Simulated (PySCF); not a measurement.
# Ce⁴⁸⁺, Ce⁴⁹⁺: ionisation energy in even-tempered 19s12p6d5f4g, part 2 of 2

Wanted: the ionisation energy of cerium, up a ladder of methods.

PySCF 2.14.0; even-tempered 19s12p6d5f4g, the spin-free X2C one-electron Hamiltonian (Gaussian nucleus). The scripts are equivalent inputs of a driver's runs. The steps go on from the part before.

## Step 3: Ce⁴⁹⁺

#### UHF

input.py reads:

```python
from pyscf import gto, scf, dft, mp, cc
mol = gto.M(atom="Ce 0 0 0", charge=49, spin=1, symmetry="D2h",
            basis=gto.etbs([(0, 19, 25, 2.2), (1, 12, 32, 2.2), (2, 6, 130, 2.4), (3, 5, 200, 2.4), (4, 4, 290, 2.4)]),
            nucmod="G")
mf = scf.UHF(mol).sfx2c1e()
mf.irrep_nelec = {'Ag': (2, 2), 'B1u': (1, 1), 'B2u': (1, 1), 'B3u': (1, 0)}
mf.kernel()
```

Standard output:

```text
damping factor = 0
level_shift factor = 0
DIIS = <class 'pyscf.scf.diis.CDIIS'>
diis_start_cycle = 1
diis_space = 10
diis_damp = 0
SCF conv_tol = 1e-09
SCF conv_tol_grad = None
number electrons alpha = 5  beta = 4
cycle= 1 E= -6155.26553967634  delta_E= -0.00591  |g|= 0.0426  |ddm|= 0.0035
cycle= 2 E= -6155.26554400282  delta_E= -4.33e-06  |g|= 0.00124  |ddm|= 0.000116
cycle= 3 E= -6155.26554400677  delta_E= -3.95e-09  |g|= 3.65e-06  |ddm|= 3.81e-06
cycle= 4 E= -6155.26554400677  delta_E= -1.82e-12  |g|= 2.86e-08  |ddm|= 1.22e-08
converged SCF energy = -6155.26554400677  <S^2> = 0.75002976  2S+1 = 2.0000298
```

It used 29 s of CPU time after the integrals (shared host).

Orbital energies by shell (radii are means over both spins):

```csv
shell,electrons,mean orbital energy (eV),spread (eV),rms radius (bohr)
1s α,1,-44462.6,0,0.0280
1s β,1,-44438.7,0,0.0280
2s α,1,-10083.1,0,0.111
2s β,1,-10035.4,0,0.111
2p α,3,-9450.0,32.131,0.0983
2p β,2,-9423.5,0,0.0983
```

⟨S²⟩ = 0.750, ⟨L²⟩ = 2.00.

Spin-orbit constants on these orbitals (cm⁻¹; bare nucleus, screened nucleus, mean field): 2p 2486000, 2400000, 2372000. To first order in LS coupling the lowest level has J = 3/2 and lies 147 eV below the centre of the term.

Spin-orbit coupling, absent here, splits the open shell strongly.

#### LDA

input.py differs from the last one in:

```diff
@@ -4,3 +4,3 @@
             nucmod="G")
-mf = scf.UHF(mol).sfx2c1e()
+mf = dft.UKS(mol, xc="LDA,VWN").sfx2c1e()
 mf.irrep_nelec = {'Ag': (2, 2), 'B1u': (1, 1), 'B2u': (1, 1), 'B3u': (1, 0)}
```

Standard output:

```text
damping factor = 0
level_shift factor = 0
DIIS = <class 'pyscf.scf.diis.CDIIS'>
diis_start_cycle = 1
diis_space = 10
diis_damp = 0
SCF conv_tol = 1e-09
SCF conv_tol_grad = None
number electrons alpha = 5  beta = 4
XC functionals = LDA,VWN
    P. A. M. Dirac.,  Math. Proc. Cambridge Philos. Soc. 26, 376 (1930)
    F. Bloch.,  Z. Phys. 57, 545 (1929)
    S. H. Vosko, L. Wilk, and M. Nusair.,  Can. J. Phys. 58, 1200 (1980)
cycle= 1 E= -6148.51510653466  delta_E= -0.0138  |g|= 0.0531  |ddm|= 0.00999
cycle= 2 E= -6148.51511073443  delta_E= -4.2e-06  |g|= 0.00253  |ddm|= 0.000169
cycle= 3 E= -6148.51511074905  delta_E= -1.46e-08  |g|= 4.54e-05  |ddm|= 9.43e-06
cycle= 4 E= -6148.51511074907  delta_E= -1.18e-11  |g|= 1.09e-07  |ddm|= 1.79e-07
converged SCF energy = -6148.51511074907  <S^2> = 0.75000715  2S+1 = 2.0000071
```

It used 0.78 s of CPU time after the integrals (shared host).

#### PBE

input.py differs from the last one in:

```diff
@@ -4,3 +4,3 @@
             nucmod="G")
-mf = dft.UKS(mol, xc="LDA,VWN").sfx2c1e()
+mf = dft.UKS(mol, xc="PBE").sfx2c1e()
 mf.irrep_nelec = {'Ag': (2, 2), 'B1u': (1, 1), 'B2u': (1, 1), 'B3u': (1, 0)}
```

Standard output:

```text
damping factor = 0
level_shift factor = 0
DIIS = <class 'pyscf.scf.diis.CDIIS'>
diis_start_cycle = 1
diis_space = 10
diis_damp = 0
SCF conv_tol = 1e-09
SCF conv_tol_grad = None
number electrons alpha = 5  beta = 4
XC functionals = PBE
    J. P. Perdew, K. Burke, and M. Ernzerhof.,  Phys. Rev. Lett. 77, 3865 (1996)
    J. P. Perdew, K. Burke, and M. Ernzerhof.,  Phys. Rev. Lett. 78, 1396 (1997)
    J. P. Perdew, K. Burke, and M. Ernzerhof.,  Phys. Rev. Lett. 77, 3865 (1996)
    J. P. Perdew, K. Burke, and M. Ernzerhof.,  Phys. Rev. Lett. 78, 1396 (1997)
cycle= 1 E= -6155.40857469932  delta_E= -0.0107  |g|= 0.0172  |ddm|= 0.00833
cycle= 2 E= -6155.40857516443  delta_E= -4.65e-07  |g|= 0.000398  |ddm|= 5.92e-05
cycle= 3 E= -6155.40857516487  delta_E= -4.38e-10  |g|= 2.32e-05  |ddm|= 1.88e-06
converged SCF energy = -6155.40857516487  <S^2> = 0.75001081  2S+1 = 2.0000108
```

CPU time 0.76 s on a shared host, the integrals not counted.

#### PBE0

input.py differs from the last one in:

```diff
@@ -4,3 +4,3 @@
             nucmod="G")
-mf = dft.UKS(mol, xc="PBE").sfx2c1e()
+mf = dft.UKS(mol, xc="PBE0").sfx2c1e()
 mf.irrep_nelec = {'Ag': (2, 2), 'B1u': (1, 1), 'B2u': (1, 1), 'B3u': (1, 0)}
```

Standard output:

```text
damping factor = 0
level_shift factor = 0
DIIS = <class 'pyscf.scf.diis.CDIIS'>
diis_start_cycle = 1
diis_space = 10
diis_damp = 0
SCF conv_tol = 1e-09
SCF conv_tol_grad = None
number electrons alpha = 5  beta = 4
XC functionals = PBE0
    C. Adamo and V. Barone.,  J. Chem. Phys. 110, 6158 (1999)
    M. Ernzerhof and G. E. Scuseria.,  J. Chem. Phys. 110, 5029 (1999)
cycle= 1 E= -6155.46225058504  delta_E= -0.00781  |g|= 0.0194  |ddm|= 0.0064
cycle= 2 E= -6155.46225123242  delta_E= -6.47e-07  |g|= 0.000304  |ddm|= 5.04e-05
cycle= 3 E= -6155.46225123264  delta_E= -2.16e-10  |g|= 1.17e-05  |ddm|= 1.1e-06
converged SCF energy = -6155.46225123264  <S^2> = 0.7500145  2S+1 = 2.0000145
```

CPU time 3.1 s on a shared host, the integrals not counted.

#### r2SCAN

input.py differs from the last one in:

```diff
@@ -4,3 +4,3 @@
             nucmod="G")
-mf = dft.UKS(mol, xc="PBE0").sfx2c1e()
+mf = dft.UKS(mol, xc="R2SCAN").sfx2c1e()
 mf.irrep_nelec = {'Ag': (2, 2), 'B1u': (1, 1), 'B2u': (1, 1), 'B3u': (1, 0)}
```

Standard output:

```text
damping factor = 0
level_shift factor = 0
DIIS = <class 'pyscf.scf.diis.CDIIS'>
diis_start_cycle = 1
diis_space = 10
diis_damp = 0
SCF conv_tol = 1e-09
SCF conv_tol_grad = None
number electrons alpha = 5  beta = 4
XC functionals = R2SCAN
    J. W. Furness, A. D. Kaplan, J. Ning, J. P. Perdew, and J. Sun.,  J. Phys. Chem. Lett. 11, 8208-8215 (2020)
    J. W. Furness, A. D. Kaplan, J. Ning, J. P. Perdew, and J. Sun.,  J. Phys. Chem. Lett. 11, 9248-9248 (2020)
    J. W. Furness, A. D. Kaplan, J. Ning, J. P. Perdew, and J. Sun.,  J. Phys. Chem. Lett. 11, 8208-8215 (2020)
    J. W. Furness, A. D. Kaplan, J. Ning, J. P. Perdew, and J. Sun.,  J. Phys. Chem. Lett. 11, 9248-9248 (2020)
cycle= 1 E= -6155.98257425207  delta_E= -0.00866  |g|= 0.0229  |ddm|= 0.00651
cycle= 2 E= -6155.98257495192  delta_E= -7e-07  |g|= 0.000343  |ddm|= 4.97e-05
cycle= 3 E= -6155.98257495213  delta_E= -2.13e-10  |g|= 1.3e-05  |ddm|= 8.89e-07
converged SCF energy = -6155.98257495213  <S^2> = 0.75001967  2S+1 = 2.0000197
```

CPU time 1.4 s on a shared host, the integrals not counted.

#### r2SCAN0

input.py differs from the last one in:

```diff
@@ -4,3 +4,3 @@
             nucmod="G")
-mf = dft.UKS(mol, xc="R2SCAN").sfx2c1e()
+mf = dft.UKS(mol, xc="HYB_MGGA_XC_R2SCAN0").sfx2c1e()
 mf.irrep_nelec = {'Ag': (2, 2), 'B1u': (1, 1), 'B2u': (1, 1), 'B3u': (1, 0)}
```

Standard output:

```text
damping factor = 0
level_shift factor = 0
DIIS = <class 'pyscf.scf.diis.CDIIS'>
diis_start_cycle = 1
diis_space = 10
diis_damp = 0
SCF conv_tol = 1e-09
SCF conv_tol_grad = None
number electrons alpha = 5  beta = 4
XC functionals = HYB_MGGA_XC_R2SCAN0
    M. Bursch, H. Neugebauer, S. Ehlert, and S. Grimme.,  J. Chem. Phys. 156, 134105 (2022)
cycle= 1 E= -6155.89591360598  delta_E= -0.00712  |g|= 0.0257  |ddm|= 0.00527
cycle= 2 E= -6155.89591477479  delta_E= -1.17e-06  |g|= 0.000428  |ddm|= 6.49e-05
cycle= 3 E= -6155.89591477517  delta_E= -3.79e-10  |g|= 8.1e-06  |ddm|= 1.12e-06
converged SCF energy = -6155.89591477517  <S^2> = 0.75002181  2S+1 = 2.0000218
```

It used 3.8 s of CPU time after the integrals (shared host).

#### MN15

input.py differs from the last one in:

```diff
@@ -4,3 +4,3 @@
             nucmod="G")
-mf = dft.UKS(mol, xc="HYB_MGGA_XC_R2SCAN0").sfx2c1e()
+mf = dft.UKS(mol, xc="MN15").sfx2c1e()
 mf.irrep_nelec = {'Ag': (2, 2), 'B1u': (1, 1), 'B2u': (1, 1), 'B3u': (1, 0)}
```

Standard output:

```text
damping factor = 0
level_shift factor = 0
DIIS = <class 'pyscf.scf.diis.CDIIS'>
diis_start_cycle = 1
diis_space = 10
diis_damp = 0
SCF conv_tol = 1e-09
SCF conv_tol_grad = None
number electrons alpha = 5  beta = 4
XC functionals = MN15
    H. S. Yu, X. He, S. L. Li, and D. G. Truhlar.,  Chem. Sci. 7, 5032-5051 (2016)
    H. S. Yu, X. He, S. L. Li, and D. G. Truhlar.,  Chem. Sci. 7, 5032-5051 (2016)
cycle= 1 E= -6161.37025546725  delta_E= -0.232  |g|=  2.8  |ddm|= 0.0416
cycle= 2 E= -6161.37074678957  delta_E= -0.000491  |g|= 0.188  |ddm|= 0.00156
cycle= 3 E= -6161.37074872739  delta_E= -1.94e-06  |g|= 0.00674  |ddm|= 0.000116
cycle= 4 E= -6161.37074872872  delta_E= -1.33e-09  |g|= 0.000271  |ddm|= 4.41e-06
cycle= 5 E= -6161.37074872873  delta_E= -7.28e-12  |g|= 4.98e-06  |ddm|= 4.42e-08
converged SCF energy = -6161.37074872873  <S^2> = 0.75001459  2S+1 = 2.0000146
```

CPU time 5.8 s on a shared host, the integrals not counted.

#### MP2 (all electrons)

input.py differs from the last one in:

```diff
@@ -4,4 +4,5 @@
             nucmod="G")
-mf = dft.UKS(mol, xc="MN15").sfx2c1e()
+mf = scf.UHF(mol).sfx2c1e()
 mf.irrep_nelec = {'Ag': (2, 2), 'B1u': (1, 1), 'B2u': (1, 1), 'B3u': (1, 0)}
 mf.kernel()
+mp.UMP2(mf, frozen=[[145, 146, 147, 148, 149, 150, 151, 152, 153, 154, 155], [145, 146, 147, 148, 149, 150, 151, 152, 153, 154, 155]]).kernel()
```

The driver printed no log here.

It used 4.3 s of CPU time after the integrals (shared host).

With 9 electrons correlated, the MP2 correlation energy is -0.36765 hartree (-0.07889 same spin, -0.28875 opposite spin); the SCS form gives -0.37280. Largest pairs of shells: 2p-2p -0.1586, 2s-2p -0.0909, 1s-1s -0.0490, 1s-2p -0.0419, 2s-2s -0.0138.

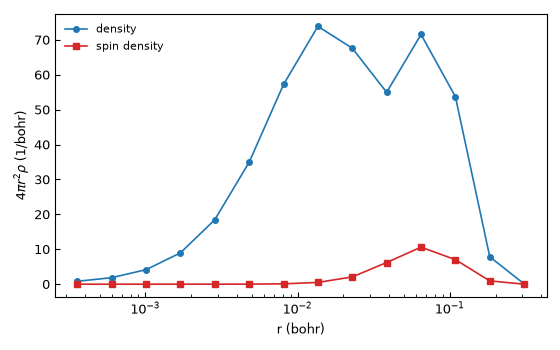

Radial density 4πr²ρ of Ce⁴⁹⁺ at UHF, without picture-change correction, at 14 stored radii joined by straight lines.

## Step 4: How the shells move

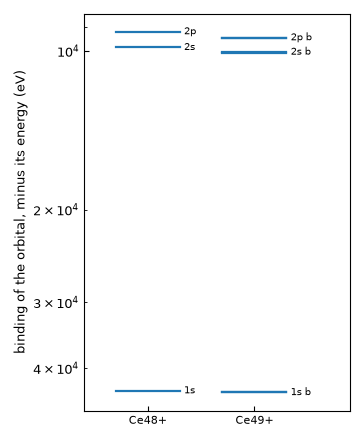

Hartree-Fock orbital energies of the states on a logarithmic scale (a, b: spin up and down; * marks an excited configuration).

## Step 5: The energy differences

Ionisation energy: Ce⁴⁸⁺ [Ne] (1S) → Ce⁴⁹⁺ [He] 2s2 2p5 (2P).

| method | value (eV) | less the reference (eV) | CPU time, both states (s) |
| --- | --- | --- | --- |
| UHF | 9175.8 | +8.7 | 58 |
| LDA | 9171.6 | +4.5 | 1.9 |
| PBE | 9172.4 | +5.3 | 2.2 |
| PBE0 | 9173.7 | +6.7 | 7.2 |
| r2SCAN | 9177.0 | +10.0 | 2.8 |
| r2SCAN0 | 9177.1 | +10.1 | 8.4 |
| MN15 | 9180.1 | +13.1 | 11 |
| MP2 (all electrons) | 9177.6 | +10.5 | 67 |
| SCS-MP2 (all electrons) | 9177.4 | +10.4 | 67 |

Reference: 9020 ± 4 eV (theoretical estimate listed by NIST; NIST Atomic Spectra Database, ionization energies). A first-order spin-orbit estimate (lowest level to lowest level, LS coupling) adds -147.0 eV; the last energy column includes it. For this ion Breit and QED terms and the two-electron picture change, all absent here, are large against electron correlation.

Times are CPU seconds on a shared host without the integrals; correlated rows include their Hartree-Fock run, whose time holds the symmetry-adapted start and any spin-orbit constants, while functionals begin from orbitals already made.

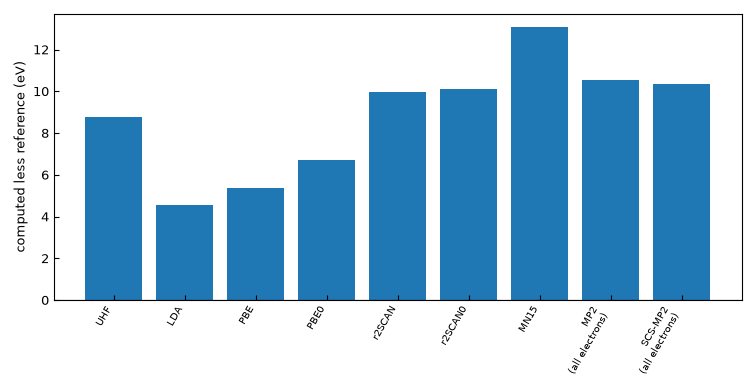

Computed less reference values by method, where the reference is not like for like or is itself uncertain, spin-orbit estimate included.

## Step 6: What came out

What follows sums up all 2 parts.

| quantity | value |
| --- | --- |
| ionisation energy, Ce⁴⁸⁺ | UHF 9175.8, MP2 (all electrons) 9177.6 eV; reference 9020 ± 4 |

In words: The methods span 8.533 eV, from LDA (9171.6) to MN15 (9180.1). The reference is uncertain or not like for like (spin-orbit coupling or other relativistic terms), so no ranking of close methods is drawn. The basis is finite, and no extrapolation was made.
